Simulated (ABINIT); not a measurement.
## Phonon calculation, with input and output: Tc (part 1 of 2)

- system: Tc (2 atoms in the cell)
- method: Kohn-Sham DFT of a periodic cell, PBEsol, JTH PAW PBE v2.0, no spin polarisation (ABINIT 10.8.3)

The structure derives from an entry of the Crystallography Open Database.

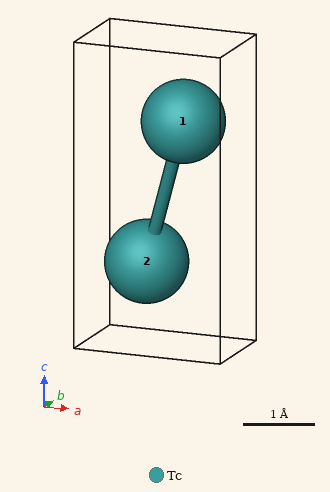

**Figure 1.** The input geometry (ball-and-stick view of the cell of the calculation, seen slightly off an axis; atoms are numbered from 1 in the order of the input). An atom can appear more than once, as a periodic image. Near neighbours in the periodic cell (some may lie outside the picture): Tc has 12 Tc at 2.68 to 2.72 Å.

**Input**
```
ndtset 2

pp_dirpath "./"
pseudos "Tc.GGA_PBE-JTH.xml"

acell 3*1.0
rprim
     5.1439685873     0.0000000000     0.0000000000
    -2.5719842842     4.4548074661     0.0000000000
     0.0000000000     0.0000000000     8.2205551947
ntypat 1
znucl 43
natom 2
typat 1 1
chkprim 0
chksymtnons 0
tolsym 1.0e-6
xred
            2/3            1/3            3/4
            1/3            2/3            1/4

ecut 17.0
pawecutdg 34.0
pawxcdev 0
ecutsm 0.5

ngkpt 12 12 8
nshiftk 1
shiftk 0.0 0.0 0.0

ixc -116133

nband 23
occopt 4
tsmear 0.00367493

nstep 80

prteig 0
prtebands 0
prtwf 0
prtden 0
prtpot 0

kptopt1 1
tolvrs1 1.0e-11
prtwf1 1
tolwfr1 1.0e-14
nbdbuf1 4
nline1 6

rfphon2 1
rfatpol2 1 2
rfdir2 1 1 1
getwfk2 1
kptopt2 2
nqpt2 1
qpt2 0.0 0.0 0.0
tolvrs2 1.0e-8
```

**File mrgddb.in**
```
merged_DDB
Tc
2
runo_DS1_DDB
runo_DS2_DDB
```

**File anaddb.abi**
```
ddb_filepath "merged_DDB"
output_file "anaddb.abo"
outdata_prefix "ana"
asr 1
chneut 0
dipdip 0
dieflag 0
enunit 0
eivec 1
nph1l 1
qph1l 0.0 0.0 0.0 1.0
```

Launched with:
```bash
abinit run.abi > log 2>&1
mrgddb < mrgddb.in > mrgddb.log 2>&1
anaddb anaddb.abi > anaddb.log 2>&1
```

**What the program printed**
```
.Version 10.8.3 of ABINIT
 DATASET    1 : space group P6_3/m m c (#194); Bravais hP (primitive hexag.)
================================================================================
 Values of the parameters that define the memory need for DATASET  1.
     intxc =       0    ionmov =       0      iscf =      17    lmnmax =      18
     lnmax =       6     mgfft =      32  mpssoang =       3    mqgrid =    3001
     natom =       2  nloc_mem =       2    nspden =       1   nspinor =       1
    nsppol =       1      nsym =      24    n1xccc =       1    ntypat =       1
    occopt =       4   xclevel =       2
       mpw =         651          nfft =       12800          nkpt =          95
 PAW method is used; the additional fine FFT grid is defined by:
   mgfftf=        45    nfftf =     40500
================================================================================
================================================================================

 DATASET    2 : space group P6_3/m m c (#194); Bravais hP (primitive hexag.)
================================================================================
 Values of the parameters that define the memory need for DATASET  2 (RF).
     intxc =       0      iscf =       7    lmnmax =      18     lnmax =       6
     mgfft =      32  mpssoang =       3    mqgrid =    3001     natom =       2
  nloc_mem =       2    nspden =       1   nspinor =       1    nsppol =       1
      nsym =      24    n1xccc =       1    ntypat =       1    occopt =       4
   xclevel =       2
      nfft =       12800          nkpt =         580
================================================================================
================================================================================

--------------------------------------------------------------------------------
------------- Echo of variables that govern the present computation ------------
--------------------------------------------------------------------------------
 -outvars: echo values of preprocessed input variables --------
            acell      1.0000000000E+00  1.0000000000E+00  1.0000000000E+00 Bohr
              amu      9.89062000E+01
          chkprim           0
      chksymtnons           0
             ecut      1.70000000E+01 Hartree
           ecutsm      5.00000000E-01 Hartree
           getwfk1          0
           getwfk2          1
             iscf1         17
             iscf2          7
                       outvar_i_n : Printing only first  50 k-points.
              ixc     -116133
           jdtset        1    2
                       outvar_i_n : Printing only first  50 k-points.
           kptopt1          1
           kptopt2          2
         kptrlatt       12    0    0      0   12    0      0    0    8
          kptrlen      6.17276229E+01
            natom           2
            nband1         23
            nband2         23
           nbdbuf1          4
           nbdbuf2          2
           ndtset           2
            ngfft          20      20      32
          ngfftdg          30      30      45
             nkpt1         95
             nkpt2        580
            nline1          6
            nline2          4
             nqpt1          0
             nqpt2          1
            nstep          80
             nsym          24
           ntypat           1
                       prtocc : prtvol=0, do not print more k-points.
                       prtocc : prtvol=0, do not print more k-points.
           occopt           4
        optdriver1          0
        optdriver2          1
        pawecutdg      3.40000000E+01 Hartree
         pawxcdev           0
           prtden           0
        prtebands           0
           prteig           0
            prtwf1          1
            prtwf2          0
           rfphon1          0
           rfphon2          1
            rprim      5.1439685873E+00  0.0000000000E+00  0.0000000000E+00
                      -2.5719842842E+00  4.4548074661E+00  0.0000000000E+00
                       0.0000000000E+00  0.0000000000E+00  8.2205551947E+00
          spgroup         194
           tolsym      1.00000000E-06
           tolvrs1     1.00000000E-11
           tolvrs2     1.00000000E-08
           tolwfr1     1.00000000E-14
           tolwfr2     0.00000000E+00
           tsmear      3.67493000E-03 Hartree
            typat      1  1
           useylm           1
                       outvars : Printing only first  50 k-points.
           xangst      1.3610354757E+00  7.8579419614E-01  3.2625978503E+00
                       3.3338165344E-09  1.5715883923E+00  1.0875326168E+00
            xcart      2.5719842968E+00  1.4849358220E+00  6.1654163960E+00
                       6.3000002040E-09  2.9698716441E+00  2.0551387987E+00
             xred      6.6666666667E-01  3.3333333333E-01  7.5000000000E-01
                       3.3333333333E-01  6.6666666667E-01  2.5000000000E-01
            znucl       43.00000

================================================================================

 chkinp: Checking input parameters for consistency, jdtset=   1.

 chkinp: Checking input parameters for consistency, jdtset=   2.

================================================================================
== DATASET  1 ==================================================================

--- !DatasetInfo
iteration_state: {dtset: 1, }
dimensions: {natom: 2, nkpt: 95, mband: 23, nsppol: 1, nspinor: 1, nspden: 1, mpw: 651, }
cutoff_energies: {ecut:  17.0, pawecutdg:  34.0, }
electrons: {nelect:   3.00000000E+01, charge:   0.00000000E+00, occopt:   4.00000000E+00, tsmear:   3.67493000E-03, }
meta: {optdriver: 0, ionmov: 0, optcell: 0, iscf: 17, paral_kgb: 0, }
...

 Real(R)+Recip(G) space primitive vectors, cartesian coordinates (Bohr,Bohr^-1):
 R(1)=  5.1439686  0.0000000  0.0000000  G(1)=  0.1944024  0.1122383  0.0000000
 R(2)= -2.5719843  4.4548075  0.0000000  G(2)=  0.0000000  0.2244766  0.0000000
 R(3)=  0.0000000  0.0000000  8.2205552  G(3)=  0.0000000  0.0000000  0.1216463
 Unit cell volume ucvol=  1.8837723E+02 bohr^3
 Angles (23,13,12)=  9.00000000E+01  9.00000000E+01  1.20000000E+02 degrees

 Coarse grid specifications (used for wave-functions):

 getcut: wavevector=  0.0000  0.0000  0.0000  ngfft=  20  20  32
         ecut(hartree)=     17.000   => boxcut(ratio)=   2.09480

 Fine grid specifications (used for densities):

 getcut: wavevector=  0.0000  0.0000  0.0000  ngfft=  30  30  45
         ecut(hartree)=     34.000   => boxcut(ratio)=   2.03914

--- Pseudopotential description ------------------------------------------------
- pspini: atom type   1  psp file is ./Tc.GGA_PBE-JTH.xml
 Pseudopotential format is: paw10
 basis_size (lnmax)=  6 (lmn_size= 18), orbitals=   0   0   1   1   2   2
 Spheres core radius: rc_sph= 2.20875973
 Shapefunction is SIN type: shapef(r)=[sin(pi*r/rshp)/(pi*r/rshp)]**2
 Radius for shape functions =  2.00096507
 Compensation charge density is not taken into account in XC energy/potential

   1.08710428E+03                                ecore*ucvol(ha*bohr**3)
--------------------------------------------------------------------------------

================================================================================

--- !BeginCycle
iteration_state: {dtset: 1, }
solver: {iscf: 17, nstep: 80, nline: 6, wfoptalg: 10, }
tolerances: {tolwfr: 1.00E-14, tolvrs: 1.00E-11, }
...

     iter   Etot(hartree)      deltaE(h)  residm     nres2
 ETOT  1  -162.40350712192    -1.624E+02 1.814E+00 1.427E+01
 ETOT  2  -163.04505043080    -6.415E-01 1.400E-04 3.345E+00
 ETOT  3  -163.04576525317    -7.148E-04 2.569E-06 9.531E-01
 ETOT  4  -163.04583800554    -7.275E-05 2.856E-06 2.391E-04
 ETOT  5  -163.04584036136    -2.356E-06 3.393E-08 2.254E-05
 ETOT  6  -163.04584034239     1.897E-08 2.919E-10 1.012E-05
 ETOT  7  -163.04584035344    -1.105E-08 1.520E-10 1.747E-07
 ETOT  8  -163.04584035298     4.607E-10 2.686E-12 2.621E-09
 ETOT  9  -163.04584035283     1.567E-10 1.866E-13 1.309E-09
 ETOT 10  -163.04584035267     1.533E-10 9.970E-15 2.608E-11
 ETOT 11  -163.04584035260     7.137E-11 9.751E-15 5.330E-12

 At SCF step   11  max residual=  9.75E-15 < tolwfr=  1.00E-14 AND nres2   =  5.33E-12 < tolvrs=  1.00E-11 =>converged.

 Cartesian components of stress tensor (hartree/bohr^3)
  sigma(1 1)= -1.43665930E-05  sigma(3 2)=  0.00000000E+00
  sigma(2 2)= -1.43664999E-05  sigma(3 1)=  0.00000000E+00
  sigma(3 3)= -4.72578383E-05  sigma(2 1)= -6.49551435E-11

--- !ResultsGS
iteration_state: {dtset: 1, }
comment   : Summary of ground state results
lattice_vectors:
- [  5.1439686,   0.0000000,   0.0000000, ]
- [ -2.5719843,   4.4548075,   0.0000000, ]
- [  0.0000000,   0.0000000,   8.2205552, ]
lattice_lengths: [   5.14397,    5.14397,    8.22056, ]
lattice_angles: [ 90.000,  90.000, 120.000, ] # degrees, (23, 13, 12)
lattice_volume:   1.8837723E+02
convergence: {deltae:  7.137E-11, res2:  5.330E-12, residm:  9.751E-15, diffor: null, }
etotal    :  -1.63045840E+02
entropy   :   0.00000000E+00
fermie    :   6.43731296E-01
cartesian_stress_tensor: # hartree/bohr^3
- [ -1.43665930E-05,  -6.49551435E-11,   0.00000000E+00, ]
- [ -6.49551435E-11,  -1.43664999E-05,   0.00000000E+00, ]
- [  0.00000000E+00,   0.00000000E+00,  -4.72578383E-05, ]
pressure_GPa:   7.4524E-01
xred      :
- [  6.6667E-01,   3.3333E-01,   7.5000E-01, Tc]
- [  3.3333E-01,   6.6667E-01,   2.5000E-01, Tc]
cartesian_forces: # hartree/bohr
- [ -5.86271591E-27,   1.01545219E-26,   1.71730685E-23, ]
- [  5.86271591E-27,  -1.01545219E-26,  -1.71730685E-23, ]
force_length_stats: {min:   1.71730726E-23, max:   1.71730726E-23, mean:   1.71730726E-23, }
...

 Integrated electronic density in atomic spheres:
 ------------------------------------------------
 Atom  Sphere_radius  Integrated_density
    1        2.20876         12.54844742
    2        2.20876         12.54844742

================================================================================

 ----iterations are completed or convergence reached----

 Mean square residual over all n,k,spin=   22.624E-16; max=  97.515E-16
 reduced coordinates (array xred) for    2 atoms
       0.666666666667      0.333333333333      0.750000000000
       0.333333333333      0.666666666667      0.250000000000
 rms dE/dt=  8.1506E-23; max dE/dt=  1.4117E-22; dE/dt below (all hartree)
    1       0.000000000000     -0.000000000000     -0.000000000000
    2      -0.000000000000      0.000000000000      0.000000000000

 cartesian coordinates (angstrom) at end:
    1      1.36103547574360     0.78579419614046     3.26259785029075
    2      0.00000000333382     1.57158839228092     1.08753261676358

 cartesian forces (hartree/bohr) at end:
    1     -0.00000000000000     0.00000000000000     0.00000000000000
    2      0.00000000000000    -0.00000000000000    -0.00000000000000
 frms,max,avg= 9.9148781E-24 1.7173069E-23   0.000E+00  0.000E+00  0.000E+00 h/b

 cartesian forces (eV/Angstrom) at end:
    1     -0.00000000000000     0.00000000000000     0.00000000000000
    2      0.00000000000000    -0.00000000000000    -0.00000000000000
 frms,max,avg= 5.0984353E-22 8.8307469E-22   0.000E+00  0.000E+00  0.000E+00 e/A
 length scales=  1.000000000000  1.000000000000  1.000000000000 bohr
              =  0.529177210544  0.529177210544  0.529177210544 angstroms
 Fermi (or HOMO) energy (hartree) =   0.64373   Average Vxc (hartree)=  -0.51657
 Eigenvalues (hartree) for nkpt=  95  k points:
 kpt#   1, nband= 23, wtk=  0.00087, kpt=  0.0000  0.0000  0.0000 (reduced coord)
  -1.80847   -1.79849   -0.80507   -0.76089   -0.76089   -0.75334   -0.75334   -0.75134
   0.37029    0.43836    0.58482    0.58482    0.58926    0.61278    0.61278    0.63871
   0.63871    0.70850    0.74152    0.74152    1.06427    1.16789    1.24923
      occupation numbers for kpt#   1
   2.00000    2.00000    2.00000    2.00000    2.00000    2.00000    2.00000    2.00000
   2.00000    2.00000    2.00000    2.00000    2.00000    2.00000    2.00000    2.13307
   2.13307    0.00000    0.00000    0.00000    0.00000    0.00000    0.00000
 prteigrs : prtvol=0 or 1, do not print more k-points.

--- !EnergyTerms
iteration_state     : {dtset: 1, }
comment             : Components of total free energy in Hartree
kinetic             :  3.96460238263156E+01
hartree             :  2.37449957481433E+01
xc                  : -1.51148546140786E+01
Ewald energy        : -1.42814886670672E+02
psp_core            :  5.77089017434908E+00
local_psp           : -1.04239177564058E+02
PAW spherical_terms :  2.99612166089195E+01
internal            : -1.63045792491082E+02
'-kT*entropy'       : -4.63302343023101E-05
total_energy        : -1.63045838821316E+02
total_energy_eV     : -4.43670329596680E+03
...
```
